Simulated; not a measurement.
Single-point calculation, with input and output: TiAl₂

- system: TiAl₂ (Pm, 12 atoms in the cell)
- method: DFT r2SCAN, scalar-relativistic, plane waves, PAW, no spin polarisation

The structure derives from an entry of the Crystallography Open Database. It belongs to a series of runs on one base structure; here: the crystal above the cut slid by 0.2 of the vector 1 a1 + 0 a2 (3.913 Å). Figures and captions count atoms from 1; the log counts them from 0 in places.

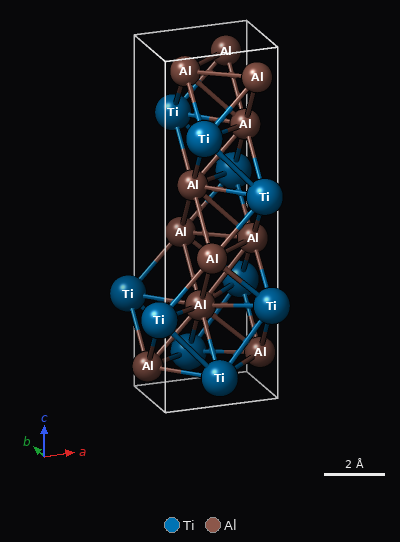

Fig. 1: The structure as given in the input (ball-and-stick view of the cell of the calculation, seen slightly off an axis). An atom can appear more than once, as a periodic image.

Input:
```yaml
crystal:
  lattice:
    - [-3.9133510124, 0.0, 0.0]
    - [0.0, 0.0, -3.992863481]
    - [-0.7826702025, -12.0678873827, 0.0]
  atoms:
    - { symbol: Ti, position: [-0.1156435116, 0.0, 0.5782175581] }
    - { symbol: Ti, position: [0.4843564884, 0.0, 0.0782175581] }
    - { symbol: Ti, position: [-0.0530764884, 1.0, 0.2653824419] }
    - { symbol: Ti, position: [0.3469235116, 1.0, 0.7653824419] }
    - { symbol: Al, position: [0.41564, 1.0, 0.4218] }
    - { symbol: Al, position: [0.81564, 1.0, 0.9218] }
    - { symbol: Al, position: [-0.1498444373, 0.5, 0.7492221863] }
    - { symbol: Al, position: [0.4501555627, 0.5, 0.2492221863] }
    - { symbol: Al, position: [-0.0188755627, 0.5, 0.0943778137] }
    - { symbol: Al, position: [0.3811244373, 0.5, 0.5943778137] }
    - { symbol: Al, position: [-0.08436, 0.5, 0.4218] }
    - { symbol: Al, position: [0.31564, 0.5, 0.9218] }
basis:
  ecutwfc: 500
kpoints:
  mp_grid: { grid: [12, 12, 4] }
hamiltonian:
  xc: r2scan
scf:
  occupations: { method: gaussian, width: 0.15 }
output:
  forces: true
  stress: true
  eigenvalues: true
  write_density: true
  write_potential: true
  elf: true
  volumetric_format: npy
```

Command:
```bash
dft run input.yaml --threads 2 --pin off --max-ram 5120MiB --backend cpu --events-out ev --progress --plain --runs-dir out
```

The program's output:
```
Engine: dft, x86_64-unknown-linux-gnu
Pseudopotentials: kind: paw
Pseudopotential: Ti, paw, valence charge 12, recommended cutoff 500 eV (meta_gga), Ti.paw
Pseudopotential: Al, paw, valence charge 3, recommended cutoff 500 eV (meta_gga), Al.paw
Functional definition: r2SCAN
  parameter k0 = 0.174
  parameter k1 = 0.065
  parameter a1 = 4.9479
  exchange = r2scan_x(k0 = k0, k1 = k1, a1 = a1)
  correlation = r2scan_c
Crystal: 12 atoms, lattice volume = 188.566 Å³
Basis set: ecut = 500 eV, 4769 PW (Γ), exchange–correlation on 120×120×360 points (64 copies of the dense FFT grid, shifted against one another)
Bands: 48, of which v1, the nominal top of the filled ones, is band 36 counted from 1 (35 counted from 0)
Symmetry: 2 space group operations
Space group: Pm (ITA 6), of the structure as read, at distance tolerance 5.7e-5 Å
k-points: 182 of 576 (time reversal used)
Non-local potential: Ti, projectors of the file, l = 0: 3, l = 1: 2, l = 2: 3, l = 3: 1
Non-local potential: Al, projectors of the file, l = 0: 2, l = 1: 2, l = 2: 1
PAW form: soft (Blöchl's): semilocal exchange-correlation on the pseudo side does not see the compensation charge
PAW frozen core: Ti, regenerated for the run's functional (the file was generated under x = pbe(κ = 0.804, μ = 0.2195149727645171), c = pbe(β = 0.06672455060314922))
PAW frozen core: Al, regenerated for the run's functional (the file was generated under x = pbe(κ = 0.804, μ = 0.2195149727645171), c = pbe(β = 0.06672455060314922))
PAW one-centre angular grid: Ti, 590 points (default); XC on 160 Gauss nodes
PAW one-centre angular grid: Al, 302 points (default); XC on 160 Gauss nodes
Initial density: superposition of atomic densities (neutral atoms: chi_scale 0, normalization atom), corrected by the library's trained network
Initial wavefunctions: pseudopotential atomic-orbital guess
Functional: x = r2scan, c = r2scan; τ floored in thin density (d = 2e-4 eV/Å³)
SCF iter   1: F=—  HF=-14344.615481 eV  |F-HF|=—  |Δ(HF+E_count)|=         —  Δρ=1.08e-2  dr2=2.86e-1  dr2_τ=1.05e-1  ethr=1.77e-3  ⟨swp⟩=7.1  Hψ=40082  notcnv=0
preconditioner: auto → Kerker (q_TF=auto, 2.324 Å⁻¹)  [metal: Δε(μ)=0.005 eV  Ē_g=5.181 eV  σ=0.150 eV  W_gap=0.02  n_scr=44 (ndim 8)  ℏωp=17.1 eV  f_vac=0.000  D(μ)=4.86/eV (n_scr^D=28)]
SCF iter   2: F=—  HF=-14344.782508 eV  |F-HF|=—  |Δ(HF+E_count)|=   1.67e-1  Δρ=4.36e-3  dr2=4.80e-2  dr2_τ=5.60e-3  ethr=3.97e-4  ⟨swp⟩=2.1  Hψ=17688  notcnv=0  defer=542
SCF iter   3: F=—  HF=-14344.781509 eV  |F-HF|=—  |Δ(HF+E_count)|=   9.99e-4  Δρ=2.72e-3  dr2=3.41e-2  dr2_τ=6.92e-4  ethr=6.66e-5  ⟨swp⟩=2.0  Hψ=11367  notcnv=0  defer=542
SCF iter   4: F=—  HF=-14344.782100 eV  |F-HF|=—  |Δ(HF+E_count)|=   5.91e-4  Δρ=2.26e-3  dr2=1.62e-2  dr2_τ=6.68e-4  ethr=4.74e-5  ⟨swp⟩=2.0  Hψ=9485  notcnv=0  defer=542
SCF iter   5: F=—  HF=-14344.780574 eV  |F-HF|=—  |Δ(HF+E_count)|=   1.53e-3  Δρ=5.90e-4  dr2=9.29e-4  dr2_τ=1.08e-5  ethr=2.25e-5  ⟨swp⟩=2.0  Hψ=9083  notcnv=0  defer=542
SCF iter   6: F=—  HF=-14344.780512 eV  |F-HF|=—  |Δ(HF+E_count)|=   6.13e-5  Δρ=4.96e-4  dr2=9.83e-4  dr2_τ=3.40e-5  ethr=1.29e-6  ⟨swp⟩=2.7  Hψ=14664  notcnv=0  defer=542
SCF iter   7: F=—  HF=-14344.780436 eV  |F-HF|=—  |Δ(HF+E_count)|=   7.61e-5  Δρ=9.96e-5  dr2=6.28e-5  dr2_τ=1.26e-6  ethr=1.29e-6  ⟨swp⟩=2.0  Hψ=9082  notcnv=0  defer=542
SCF iter   8: F=—  HF=-14344.780409 eV  |F-HF|=—  |Δ(HF+E_count)|=   2.71e-5  Δρ=1.74e-5  dr2=1.32e-6  dr2_τ=1.92e-8  ethr=8.72e-8  ⟨swp⟩=1.1  Hψ=8743  notcnv=0  defer=542
SCF iter   9: F=—  HF=-14344.780410 eV  |F-HF|=—  |Δ(HF+E_count)|=   5.51e-7  Δρ=2.76e-5  dr2=3.55e-6  dr2_τ=9.92e-8  ethr=1.84e-9  ⟨swp⟩=2.0  Hψ=11957  notcnv=0  defer=542
SCF iter  10: F=—  HF=-14344.780410 eV  |F-HF|=—  |Δ(HF+E_count)|=   1.74e-7  Δρ=6.35e-6  dr2=1.86e-7  dr2_τ=6.40e-9  ethr=1.84e-9  ⟨swp⟩=2.0  Hψ=10377  notcnv=0  defer=542
SCF iter  11: F=-14344.780410 eV  HF=-14344.780410 eV  |F-HF|=7.56e-9  |Δ(HF+E_count)|=   1.66e-8  Δρ=1.74e-6  dr2=1.49e-8  dr2_τ=2.43e-10  ethr=1.39e-10  ⟨swp⟩=14.1  Hψ=49426  notcnv=0
SCF 1 converged in 11 iterations: F = -14344.780410 eV  dr2 = 1.49e-8
  greatest PAW one-centre occupation: 1.001 electrons in one spin orbital (limit 2), on the Ti atom at site 1 (counted from 0), in its partial waves of l = 1
```

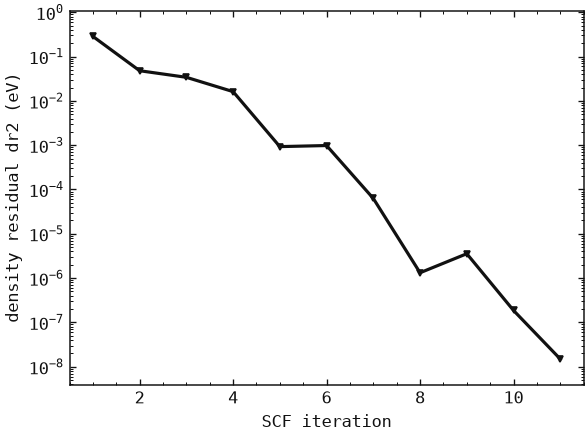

Fig. 2: Convergence of the self-consistent field: density residual dr2 against the SCF iteration. The residual comes down, with one marked jump up, by a factor of about 2.5, at step 9.

```
SCF converged after 11 iterations
Free energy (F): -14344.780410 eV
Harris-Foulkes:  -14344.780410 eV  (|F-HF|=7.56e-9)
Internal energy: -14344.725623 eV  (E = F + TS)
E sigma→0 (E₀):  -14344.753016 eV
Entropy (-TS):   -0.054787 eV (-4.566 meV/atom)
Fermi energy:    10.439545 eV
--- Per-component energies (eV) ---
  E_band       = -689.510205
  E_kinetic    = 1288.511257
  E_local      = -4660.198758  (includes V_loc(G=0)·N_el)
  E_nonlocal   = 113.663970
  E_hartree    = 2031.971169
  E_xc         = -671.109013
  E_vxc        = -787.648091  (∫ρ·V_xc dr)
  E_paw        = -8016.818466  (= ΣΔE_a)
  E_vpaw       = -754.045992  (= ΣTr[D̂ρ^β])
  E_aug_tail   = 0.000375  (compensation charges beyond the density's cutoff)
  E_vtau       = 46.263552  (kinetic-family band-sum trace: ∫τ·v_τ [+ j·A + Jᵃ·Aᵃ] dr)
  E_ewald      = -4429.251464
  E_core_change = -1.494693  (= ΣΔE_core)
  E_smearing   = -0.054787  (= −TS)
  E_closure    = 0.000000  (closes the sum)
  Σ components = -14344.780410   (vs F -14344.780410, Δ=0.00e0)
--- Forces (eV/Å), atoms counted from 1 ---
  atom   1  Ti     0.02280250    -0.04173917     0.00000000
  atom   2  Ti     3.44994187    -2.87565046     0.00000000
  atom   3  Ti    -0.15448533     0.04960087     0.00000000
  atom   4  Ti    -0.19543247     0.17461002     0.00000000
  atom   5  Al     0.00815809     0.01057166     0.00000000
  atom   6  Al    -2.85448251     2.92056753     0.00000000
  atom   7  Al    -0.07987353    -0.05079970     0.00000000
  atom   8  Al    -0.05417483    -0.03219152     0.00000000
  atom   9  Al     1.14846706    -1.42622747     0.00000000
  atom  10  Al     0.01413556     0.02506959     0.00000000
  atom  11  Al     0.00126014     0.00155890     0.00000000
  atom  12  Al    -1.30630150     1.24466574     0.00000000
  max |Σ_I F_I| component: 3.60e-5 eV/Å
--- Stress (GPa, compression-positive) ---
        2.316503      -7.122516       0.000000
       -7.122517       7.409138       0.000000
        0.000000       0.000000      -0.954974
  P = ⅓ Tr σ = 2.9236 GPa (29.236 kbar)
--- Band table (eV; the first three rows and the last of 182) ---
  k-point 0: bands = ["-48.6567", "-48.6435", "-48.6090", "-48.4906", "-23.9689", "-23.9484", "-23.9273", "-23.9096", "-23.8878", "-23.8755", "-23.8651", "-23.8115", "-23.7833", "-23.7342", "-23.7147", "-23.6767", "-0.2435", "0.4706", "1.4298", "4.0280", "4.0982", "7.4361", "8.1136", "8.1899", "8.2584", "8.3362", "8.4167", "8.5268", "8.5738", "9.0769", "9.1642", "9.6245", "9.6756", "9.7511", "9.7888", "10.0892", "10.7175", "10.8214", "10.8255", "11.0217", "11.4509", "11.5484", "11.6142", "11.6745", "11.6874", "12.2124", "12.4249", "13.4615"]
  k-point 1: bands = ["-48.6567", "-48.6435", "-48.6090", "-48.4906", "-23.9689", "-23.9484", "-23.9273", "-23.9089", "-23.8876", "-23.8767", "-23.8651", "-23.8115", "-23.7832", "-23.7332", "-23.7154", "-23.6769", "-0.1803", "0.2871", "1.7379", "3.1707", "5.0222", "6.9223", "8.0453", "8.1766", "8.2727", "8.3991", "8.4919", "8.5627", "8.7544", "9.0098", "9.2666", "9.6244", "9.6749", "9.7552", "9.7862", "10.0642", "10.7235", "10.7260", "10.8100", "11.1028", "11.4396", "11.5506", "11.5743", "11.6415", "11.6684", "12.1702", "12.6152", "13.5081"]
  k-point 2: bands = ["-48.6567", "-48.6435", "-48.6090", "-48.4906", "-23.9689", "-23.9484", "-23.9273", "-23.9082", "-23.8874", "-23.8780", "-23.8651", "-23.8115", "-23.7830", "-23.7320", "-23.7162", "-23.6770", "-0.0308", "0.0506", "2.3722", "2.3867", "5.9854", "6.0215", "8.0342", "8.1880", "8.2926", "8.3759", "8.5436", "8.5719", "8.7642", "9.0146", "9.5464", "9.6243", "9.6742", "9.7202", "9.7755", "9.9693", "10.6280", "10.7374", "10.7959", "11.2932", "11.3349", "11.4144", "11.5846", "11.6510", "11.7068", "12.0831", "12.9862", "13.1987"]
  k-point 181: bands = ["-48.6494", "-48.6403", "-48.6130", "-48.4906", "-23.9761", "-23.9624", "-23.9526", "-23.9312", "-23.9121", "-23.9052", "-23.8758", "-23.8294", "-23.7679", "-23.7309", "-23.7122", "-23.6745", "3.6729", "3.6914", "4.2173", "4.6392", "4.8411", "5.0545", "5.0845", "5.7804", "5.7859", "5.9343", "6.3466", "6.6672", "7.5520", "8.0765", "8.4114", "8.4855", "8.6572", "8.9624", "9.1711", "9.4468", "9.5880", "9.9519", "11.8070", "11.8562", "11.8754", "11.9037", "11.9830", "12.0499", "12.2201", "12.2697", "12.2921", "12.4113"]
```

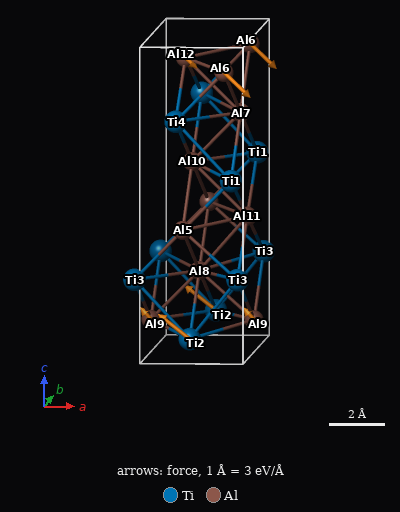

Fig. 3: Forces on the atoms as orange arrows (ball-and-stick view of the cell of the calculation, seen slightly off an axis; atoms are numbered from 1 in the order of the input); the smallest are left out. The largest act on Ti2 (4.49 eV/Å); Al6 (4.08 eV/Å); Al9 (1.83 eV/Å); Al12 (1.80 eV/Å). The geometry is not a stationary point of this energy.

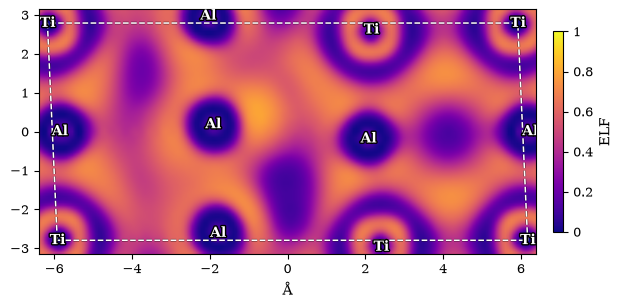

Fig. 4: ELF on the (110) plane of the conventional cell. The strong features right at Ti lie inside the PAW spheres (semicore, d or f shells) and say nothing about bonding. In a PAW calculation such maps are meaningful between the atoms, not at the nuclei.

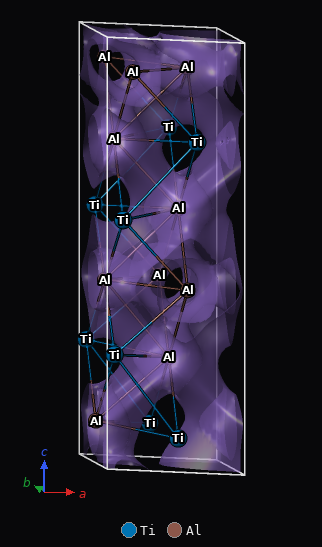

Fig. 5: Isosurface of the ELF at 0.55 (purple), seen slightly off an axis. Only the valence region is drawn (cores and ρ < 0.01 e/Å³ removed). Sticks mark near contacts. The outline is the cell set on symmetry axes. Along the contacts the grid gives the following. Ti–Al (2.22 Å): the ELF peaks at about 0.65 between the atoms. Al–Al (2.39 Å): the ELF peaks at about 0.80 between the atoms (a covalent bond).

Key numbers:

- outcome: converged
- space group (tolerance 0.01 Å): Pm (6)
- electrons treated: 72
- free energy: −14344.7804 eV
- Fermi energy: 10.440 eV
- gap on the k-point mesh: none (metallic)
- pressure: 2.92 GPa
- largest force (length of the vector): 4.491 eV/Å
- hardware: 2 threads of Intel Xeon @ 2.50GHz (Skylake/Cascade Lake), 189 GiB of memory available, shared host
- wall time: 5.3 min (CPU time 10 min)
- peak memory: 1.8 GiB
